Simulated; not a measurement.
## Run report: Sb₃Au, molecular dynamics (part 1 of 2)

- system: Sb₃Au (Im-3m, 4 atoms in the cell)
- method: DFT, r2SCAN, plane waves, PAW, no spin polarisation

The structure derives from an entry of the Crystallography Open Database. The geometry comes from this level: r2SCAN. It belongs to a series of runs on one base structure; here: NVT, Langevin thermostat at 100 K.

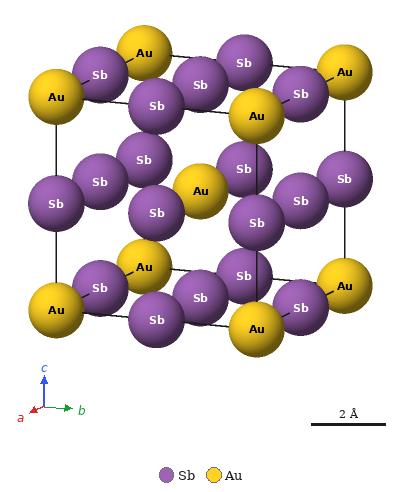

The starting structure (spheres-only view of the cell 2 times as large as that of the calculation, set on its symmetry axes, seen slightly off an axis). An atom can appear more than once, as a periodic image.

## Input
```yaml
crystal:
  lattice:
    - [-2.9556054076, 2.9556054076, 2.9556054076]
    - [2.9556054076, -2.9556054076, 2.9556054076]
    - [2.9556054076, 2.9556054076, -2.9556054076]
  atoms:
    - { symbol: Sb, position: [0.0, 0.5, 0.5] }
    - { symbol: Sb, position: [0.5, 0.0, 0.5] }
    - { symbol: Sb, position: [0.5, 0.5, 0.0] }
    - { symbol: Au, position: [0.0, 0.0, 0.0] }
kpoints:
  mp_grid: { grid: [4, 4, 4] }
hamiltonian:
  xc: r2scan
scf:
  occupations: { method: fermi_dirac, width: 0.02 }
md:
  ensemble: nvt_langevin
  temperature: 100
  timestep: 2.0
  n_steps: 20
  initial_velocities: maxwell_boltzmann
  seed: 1188
```

Run on 4 threads of Arm Neoverse V1, 112 GiB of memory available, shared host.

Launch command:
```bash
dft run input.yaml --threads 4 --pin off --max-ram 3686MiB --backend cpu --events-out ev --progress --plain --runs-dir out
```

## What the program printed
```
Warning: md: disabling space-group detection — thermal motion breaks the input geometry's symmetry, so no spatial operation reduces the k-mesh or symmetrises the density; time reversal is kept, so that k and −k are solved as one point where they differ and the mesh holds both, and exact exchange and, on two spinor components, a DFT+U term hold to it where the run has them: on two components no moment then forms, and a state that bears one, which a typed moment (crystal.atoms[].spin; refused beside efield: under a hybrid functional) reaches, can lie lower, under hf by electronvolts; crystal.symmetry.detect: false (a key that needs symmetry detection or time reversal refuses this as the deck is read) with time_reversal: false beside it drops time reversal too
Engine: dft, aarch64-unknown-linux-gnu
Pseudopotentials: kind: paw
Pseudopotential: Sb, paw, valence charge 15, recommended cutoff 500 eV (meta_gga), Sb.paw
Pseudopotential: Au, paw, valence charge 19, recommended cutoff 500 eV (meta_gga), Au.paw
Functional definition: r2SCAN
  parameter k0 = 0.174
  parameter k1 = 0.065
  parameter a1 = 4.9479
  exchange = r2scan_x(k0 = k0, k1 = k1, a1 = a1)
  correlation = r2scan_c
Crystal: 4 atoms, lattice volume = 103.276 Å³
Basis set: ecut = 500 eV, 2659 PW (Γ), exchange–correlation on 160×160×160 points (64 copies of the dense FFT grid, shifted against one another)
Bands: 39, of which v1, the nominal top of the filled ones, is band 32 counted from 1 (31 counted from 0)
Symmetry: 1 space group operations
k-points: 36 of 64 (time reversal used)
Non-local potential: Sb, projectors of the file, l = 0: 2, l = 1: 2, l = 2: 2, l = 3: 2
Non-local potential: Au, projectors of the file, l = 0: 3, l = 1: 2, l = 2: 2, l = 3: 1
PAW form: soft (Blöchl's): semilocal exchange-correlation on the pseudo side does not see the compensation charge
PAW frozen core: Sb, regenerated for the run's functional (the file was generated under x = pbe(κ = 0.804, μ = 0.2195149727645171), c = pbe(β = 0.06672455060314922))
PAW frozen core: Au, regenerated for the run's functional (the file was generated under x = pbe(κ = 0.804, μ = 0.2195149727645171), c = pbe(β = 0.06672455060314922))
PAW one-centre angular grid: Sb, 590 points (default); XC on 160 Gauss nodes
PAW one-centre angular grid: Au, 590 points (default); XC on 160 Gauss nodes
Initial density: superposition of atomic densities (neutral atoms: chi_scale 0, normalization atom), corrected by the library's trained network
Initial wavefunctions: pseudopotential atomic-orbital guess
Functional: x = r2scan, c = r2scan; τ floored in thin density (d = 2e-4 eV/Å³)
SCF iter   1: F=—  HF=-32660.220284 eV  |F-HF|=—  |Δ(HF+E_count)|=         —  Δρ=7.00e-3  dr2=4.37e-2  dr2_τ=9.31e-3  ethr=1.77e-3  ⟨swp⟩=8.6  Hψ=6392  notcnv=0
preconditioner: auto → Kerker (q_TF=auto, 2.519 Å⁻¹)  [metal: Δε(μ)=0.032 eV  Ē_g=9.035 eV  σ=0.020 eV  W_gap=0.34  n_scr=18 (ndim 8)  ℏωp=18.6 eV  f_vac=0.002  D(μ)=7.57/eV (n_scr^D=78)]
SCF iter   2: F=—  HF=-32660.253904 eV  |F-HF|=—  |Δ(HF+E_count)|=   3.36e-2  Δρ=3.55e-3  dr2=5.99e-3  dr2_τ=1.18e-3  ethr=6.83e-5  ⟨swp⟩=2.4  Hψ=2340  notcnv=0  defer=51
preconditioner: auto → Resta (q_TF=auto, 2.519 Å⁻¹)  ε∞=5.3  [insulator: Δε(μ)=0.137 eV  Ē_g=9.011 eV  σ=0.020 eV  W_gap=0.56  n_scr=18 (ndim 8)  ℏωp=18.6 eV  f_vac=0.002  D(μ)=7.94/eV (n_scr^D=86)  ε∞_Penn≈5.3]
SCF iter   3: F=—  HF=-32660.255405 eV  |F-HF|=—  |Δ(HF+E_count)|=   1.50e-3  Δρ=1.28e-3  dr2=7.17e-4  dr2_τ=4.76e-5  ethr=9.36e-6  ⟨swp⟩=2.0  Hψ=1760  notcnv=0  defer=15
automatic band count: iteration 3 solves 38 bands in place of 39: the levels show a gap, and the empty bands left out lie too high to hold charge; the band table lists the bands solved (type scf.n_extra_bands for more)
SCF iter   4: F=—  HF=-32660.255664 eV  |F-HF|=—  |Δ(HF+E_count)|=   2.58e-4  Δρ=1.44e-4  dr2=1.80e-5  dr2_τ=4.74e-7  ethr=1.12e-6  ⟨swp⟩=2.0  Hψ=2490  notcnv=0  defer=15
SCF iter   5: F=—  HF=-32660.255654 eV  |F-HF|=—  |Δ(HF+E_count)|=   9.57e-6  Δρ=3.11e-5  dr2=1.20e-6  dr2_τ=5.74e-8  ethr=2.81e-8  ⟨swp⟩=2.2  Hψ=1981  notcnv=0  defer=15
SCF iter   6: F=—  HF=-32660.255658 eV  |F-HF|=—  |Δ(HF+E_count)|=   4.00e-6  Δρ=1.04e-5  dr2=1.41e-7  dr2_τ=3.31e-9  ethr=1.87e-9  ⟨swp⟩=2.2  Hψ=2333  notcnv=0  defer=15
SCF iter   7: F=—  HF=-32660.255658 eV  |F-HF|=—  |Δ(HF+E_count)|=   1.34e-9  Δρ=3.04e-6  dr2=1.41e-8  dr2_τ=1.28e-9  ethr=2.21e-10  ⟨swp⟩=2.7  Hψ=2263  notcnv=0  defer=15
SCF iter   8: F=-32660.255658 eV  HF=-32660.255658 eV  |F-HF|=9.02e-10  |Δ(HF+E_count)|=   1.19e-9  Δρ=8.36e-7  dr2=1.40e-9  dr2_τ=1.65e-11  ethr=6.25e-12  ⟨swp⟩=5.0  Hψ=4582  notcnv=0
SCF 1 converged in 8 iterations: F = -32660.255658 eV  dr2 = 1.40e-9
  greatest PAW one-centre occupation: 1.003 electrons in one spin orbital (limit 2), on the Au atom at site 3 (counted from 0), in its partial waves of l = 0
md step     0: t =     0.00 fs  T =    75.0 K  F+E_penalty+E_count = -32660.25565794 eV  E_kin = 0.038778 eV  (8 SCF iters)
Initial density: handed on by an earlier stage of this run
Initial wavefunctions: those handed on with the density
iter 1 solved again at ethr=2.03e-7 eV; its pass at ethr=3.10e-3 eV (dr2=1.30e-4 eV) is discarded
SCF iter   1: F=—  HF=-32660.255151 eV  |F-HF|=—  |Δ(HF+E_count)|=         —  Δρ=2.22e-4  dr2=5.05e-5  dr2_τ=7.34e-4  ethr=2.03e-7  ⟨swp⟩=3.0  Hψ=6958  notcnv=0
automatic band count: iteration 1 solves 38 bands in place of 39: the levels show a gap, and the empty bands left out lie too high to hold charge; the band table lists the bands solved (type scf.n_extra_bands for more)
preconditioner: auto → Resta (q_TF=auto, 2.519 Å⁻¹)  ε∞=5.8  [insulator: Δε(μ)=0.139 eV  Ē_g=8.524 eV  σ=0.020 eV  W_gap=0.60  n_scr=18 (ndim 8)  ℏωp=18.6 eV  f_vac=0.002  D(μ)=8.17/eV (n_scr^D=86)  ε∞_Penn≈5.8]
SCF iter   2: F=—  HF=-32660.255671 eV  |F-HF|=—  |Δ(HF+E_count)|=   5.20e-4  Δρ=1.49e-4  dr2=1.38e-5  dr2_τ=6.78e-7  ethr=7.89e-8  ⟨swp⟩=2.2  Hψ=2532  notcnv=0
SCF iter   3: F=—  HF=-32660.255669 eV  |F-HF|=—  |Δ(HF+E_count)|=   2.80e-6  Δρ=7.90e-5  dr2=4.01e-6  dr2_τ=1.37e-7  ethr=2.16e-8  ⟨swp⟩=1.3  Hψ=1419  notcnv=0
SCF iter   4: F=—  HF=-32660.255671 eV  |F-HF|=—  |Δ(HF+E_count)|=   2.74e-6  Δρ=8.86e-6  dr2=7.54e-8  dr2_τ=1.13e-8  ethr=6.27e-9  ⟨swp⟩=2.0  Hψ=1835  notcnv=0
SCF iter   5: F=—  HF=-32660.255671 eV  |F-HF|=—  |Δ(HF+E_count)|=   6.38e-8  Δρ=2.43e-6  dr2=7.59e-9  dr2_τ=2.88e-10  ethr=1.18e-10  ⟨swp⟩=3.0  Hψ=2430  notcnv=0
SCF iter   6: F=-32660.255671 eV  HF=-32660.255671 eV  |F-HF|=5.93e-10  |Δ(HF+E_count)|=   2.21e-9  Δρ=1.08e-6  dr2=1.74e-9  dr2_τ=3.29e-11  ethr=6.25e-12  ⟨swp⟩=5.0  Hψ=4527  notcnv=0
SCF 2 converged in 6 iterations: F = -32660.255671 eV  dr2 = 1.74e-9
md step     1: t =     2.00 fs  T =    84.2 K  F+E_penalty+E_count = -32660.25567134 eV  E_kin = 0.043541 eV  (6 SCF iters)
[... from here on the SCF iterations and repeated set-up lines of each step are left out, up to the last step ...]
SCF 3 converged in 6 iterations: F = -32660.255703 eV  dr2 = 1.51e-9
md step     2: t =     4.00 fs  T =    82.4 K  F+E_penalty+E_count = -32660.25570304 eV  E_kin = 0.042628 eV  (6 SCF iters)
SCF 4 converged in 6 iterations: F = -32660.255749 eV  dr2 = 1.33e-9
md step     3: t =     6.00 fs  T =    83.6 K  F+E_penalty+E_count = -32660.25574903 eV  E_kin = 0.043218 eV  (6 SCF iters)
SCF 5 converged in 6 iterations: F = -32660.255819 eV  dr2 = 1.28e-9
md step     4: t =     8.00 fs  T =    70.3 K  F+E_penalty+E_count = -32660.25581870 eV  E_kin = 0.036372 eV  (6 SCF iters)
SCF 6 converged in 4 iterations: F = -32660.255902 eV  dr2 = 8.01e-10
md step     5: t =    10.00 fs  T =    74.9 K  F+E_penalty+E_count = -32660.25590238 eV  E_kin = 0.038751 eV  (4 SCF iters)
SCF 7 converged in 4 iterations: F = -32660.255993 eV  dr2 = 9.96e-10
md step     6: t =    12.00 fs  T =    72.5 K  F+E_penalty+E_count = -32660.25599309 eV  E_kin = 0.037484 eV  (4 SCF iters)
SCF 8 converged in 4 iterations: F = -32660.256139 eV  dr2 = 1.15e-9
md step     7: t =    14.00 fs  T =    81.5 K  F+E_penalty+E_count = -32660.25613941 eV  E_kin = 0.042140 eV  (4 SCF iters)
SCF 9 converged in 4 iterations: F = -32660.256345 eV  dr2 = 1.23e-9
md step     8: t =    16.00 fs  T =    88.8 K  F+E_penalty+E_count = -32660.25634494 eV  E_kin = 0.045926 eV  (4 SCF iters)
SCF 10 converged in 4 iterations: F = -32660.256583 eV  dr2 = 1.23e-9
md step     9: t =    18.00 fs  T =    88.6 K  F+E_penalty+E_count = -32660.25658301 eV  E_kin = 0.045810 eV  (4 SCF iters)
SCF 11 converged in 7 iterations: F = -32660.256891 eV  dr2 = 1.18e-9
md step    10: t =    20.00 fs  T =   105.6 K  F+E_penalty+E_count = -32660.25689090 eV  E_kin = 0.054580 eV  (7 SCF iters)
SCF 12 converged in 4 iterations: F = -32660.257258 eV  dr2 = 1.90e-9
md step    11: t =    22.00 fs  T =    74.4 K  F+E_penalty+E_count = -32660.25725814 eV  E_kin = 0.038462 eV  (4 SCF iters)
SCF 13 converged in 5 iterations: F = -32660.257626 eV  dr2 = 8.32e-10
md step    12: t =    24.00 fs  T =    63.6 K  F+E_penalty+E_count = -32660.25762582 eV  E_kin = 0.032859 eV  (5 SCF iters)
SCF 14 converged in 4 iterations: F = -32660.258001 eV  dr2 = 2.57e-9
md step    13: t =    26.00 fs  T =    63.1 K  F+E_penalty+E_count = -32660.25800135 eV  E_kin = 0.032651 eV  (4 SCF iters)
SCF 15 converged in 5 iterations: F = -32660.258386 eV  dr2 = 8.26e-10
md step    14: t =    28.00 fs  T =    68.3 K  F+E_penalty+E_count = -32660.25838599 eV  E_kin = 0.035298 eV  (5 SCF iters)
SCF 16 converged in 5 iterations: F = -32660.258863 eV  dr2 = 1.15e-9
md step    15: t =    30.00 fs  T =    87.3 K  F+E_penalty+E_count = -32660.25886287 eV  E_kin = 0.045143 eV  (5 SCF iters)
SCF 17 converged in 4 iterations: F = -32660.259361 eV  dr2 = 1.84e-9
md step    16: t =    32.00 fs  T =    77.0 K  F+E_penalty+E_count = -32660.25936146 eV  E_kin = 0.039835 eV  (4 SCF iters)
SCF 18 converged in 4 iterations: F = -32660.259834 eV  dr2 = 7.49e-10
md step    17: t =    34.00 fs  T =    81.1 K  F+E_penalty+E_count = -32660.25983386 eV  E_kin = 0.041909 eV  (4 SCF iters)
SCF 19 converged in 4 iterations: F = -32660.260319 eV  dr2 = 5.57e-10
md step    18: t =    36.00 fs  T =    77.8 K  F+E_penalty+E_count = -32660.26031916 eV  E_kin = 0.040223 eV  (4 SCF iters)
SCF 20 converged in 5 iterations: F = -32660.260714 eV  dr2 = 4.39e-10
md step    19: t =    38.00 fs  T =    80.6 K  F+E_penalty+E_count = -32660.26071444 eV  E_kin = 0.041696 eV  (5 SCF iters)
iter 1 solved again at ethr=2.11e-7 eV; its pass at ethr=3.10e-3 eV (dr2=1.35e-4 eV) is discarded
SCF iter   1: F=—  HF=-32660.260499 eV  |F-HF|=—  |Δ(HF+E_count)|=         —  Δρ=2.07e-4  dr2=4.33e-5  dr2_τ=8.29e-4  ethr=2.11e-7  ⟨swp⟩=3.0  Hψ=7314  notcnv=0
preconditioner: auto → Kerker (q_TF=auto, 2.519 Å⁻¹)  [metal: Δε(μ)=0.005 eV  Ē_g=8.991 eV  σ=0.020 eV  W_gap=0.06  n_scr=18 (ndim 8)  ℏωp=18.6 eV  f_vac=0.002  D(μ)=6.18/eV (n_scr^D=54)]
SCF iter   2: F=—  HF=-32660.261043 eV  |F-HF|=—  |Δ(HF+E_count)|=   5.44e-4  Δρ=1.36e-4  dr2=1.27e-5  dr2_τ=5.95e-7  ethr=6.76e-8  ⟨swp⟩=2.0  Hψ=2563  notcnv=0
SCF iter   3: F=—  HF=-32660.261049 eV  |F-HF|=—  |Δ(HF+E_count)|=   6.04e-6  Δρ=6.98e-5  dr2=3.88e-6  dr2_τ=1.32e-7  ethr=1.99e-8  ⟨swp⟩=1.1  Hψ=1406  notcnv=0
SCF iter   4: F=—  HF=-32660.261041 eV  |F-HF|=—  |Δ(HF+E_count)|=   7.61e-6  Δρ=1.23e-5  dr2=1.91e-7  dr2_τ=4.65e-9  ethr=6.06e-9  ⟨swp⟩=2.0  Hψ=1864  notcnv=0
SCF iter   5: F=—  HF=-32660.261041 eV  |F-HF|=—  |Δ(HF+E_count)|=   6.68e-8  Δρ=3.08e-6  dr2=1.38e-8  dr2_τ=7.70e-10  ethr=2.99e-10  ⟨swp⟩=2.0  Hψ=1877  notcnv=0
SCF iter   6: F=-32660.261041 eV  HF=-32660.261041 eV  |F-HF|=7.35e-10  |Δ(HF+E_count)|=   4.08e-9  Δρ=1.45e-6  dr2=3.19e-9  dr2_τ=7.74e-11  ethr=6.25e-12  ⟨swp⟩=5.0  Hψ=4788  notcnv=0
SCF 21 converged in 6 iterations: F = -32660.261041 eV  dr2 = 3.19e-9
md step    20: t =    40.00 fs  T =    83.8 K  F+E_penalty+E_count = -32660.26104148 eV  E_kin = 0.043345 eV  (6 SCF iters)
iter 1 solved again at ethr=4.99e-12 eV; its pass at ethr=3.10e-3 eV (dr2=3.19e-9 eV) is discarded
SCF iter   1: F=—  HF=-32660.261041 eV  |F-HF|=—  |Δ(HF+E_count)|=         —  Δρ=1.45e-6  dr2=3.19e-9  dr2_τ=7.74e-11  ethr=4.99e-12  ⟨swp⟩=1.8  Hψ=5242  notcnv=0
preconditioner: auto → Kerker (q_TF=auto, 2.519 Å⁻¹)  [metal: Δε(μ)=0.006 eV  Ē_g=8.992 eV  σ=0.020 eV  W_gap=0.07  n_scr=18 (ndim 8)  ℏωp=18.6 eV  f_vac=0.002  D(μ)=6.19/eV (n_scr^D=54)]
SCF iter   2: F=-32660.261041 eV  HF=-32660.261041 eV  |F-HF|=1.16e-10  |Δ(HF+E_count)|=  4.37e-11  Δρ=9.31e-7  dr2=1.47e-9  dr2_τ=1.92e-11  ethr=4.99e-12  ⟨swp⟩=4.0  Hψ=4305  notcnv=0
SCF 22 converged in 2 iterations: F = -32660.261041 eV  dr2 = 1.47e-9
```

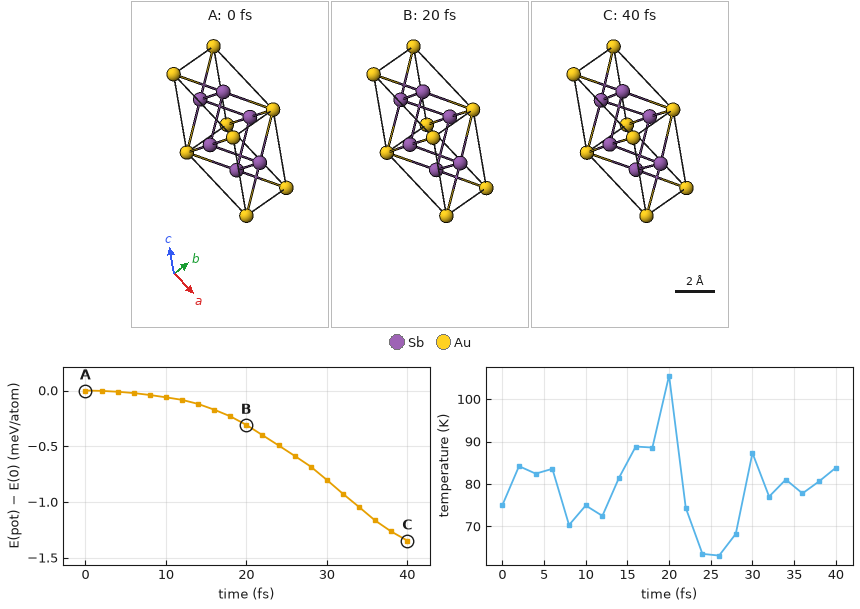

Frames of the molecular dynamics (ball-and-stick, simulation cell, seen slightly off an axis) above the curves, on which the letters mark them. The trajectory kept here has 21 frames over 40 fs. The temperature starts at 75 K, ranges from 63 to 106 K and averages 78 K over the second half. The potential energy ends 1.3 meV/atom below its first value. With the common drift removed, the root-mean-square displacement is 0.04 Å.

```
SCF converged after 2 iterations
Free energy (F): -32660.261041 eV
Harris-Foulkes:  -32660.261041 eV  (|F-HF|=1.16e-10)
Internal energy: -32660.253180 eV  (E = F + TS)
E sigma→0 (E₀):  -32660.257111 eV
Entropy (-TS):   -0.007862 eV (-1.965 meV/atom)
Fermi energy:    11.990634 eV
--- Per-component energies (eV) ---
  E_band       = -829.884013
  E_kinetic    = 1223.837090
  E_local      = -6840.500160  (includes V_loc(G=0)·N_el)
  E_nonlocal   = 1165.068186
  E_hartree    = 3046.555531
  E_xc         = -599.886336
  E_vxc        = -615.364023  (∫ρ·V_xc dr)
  E_paw        = -23538.194149  (= ΣΔE_a)
  E_vpaw       = -1898.069652  (= ΣTr[D̂ρ^β])
  E_aug_tail   = 0.000717  (compensation charges beyond the density's cutoff)
  E_vtau       = 42.033240  (kinetic-family band-sum trace: ∫τ·v_τ [+ j·A + Jᵃ·Aᵃ] dr)
  E_ewald      = -7118.475846
  E_core_change = 1.341787  (= ΣΔE_core)
  E_smearing   = -0.007862  (= −TS)
  E_closure    = 0.000000  (closes the sum)
  Σ components = -32660.261041   (vs F -32660.261041, Δ=0.00e0)
```

Run time: the r2SCAN dynamics run behind this (4 atoms in its input) needed 2.2 min on 4 threads of Arm Neoverse V1. The machine was shared, and the program was a development build.
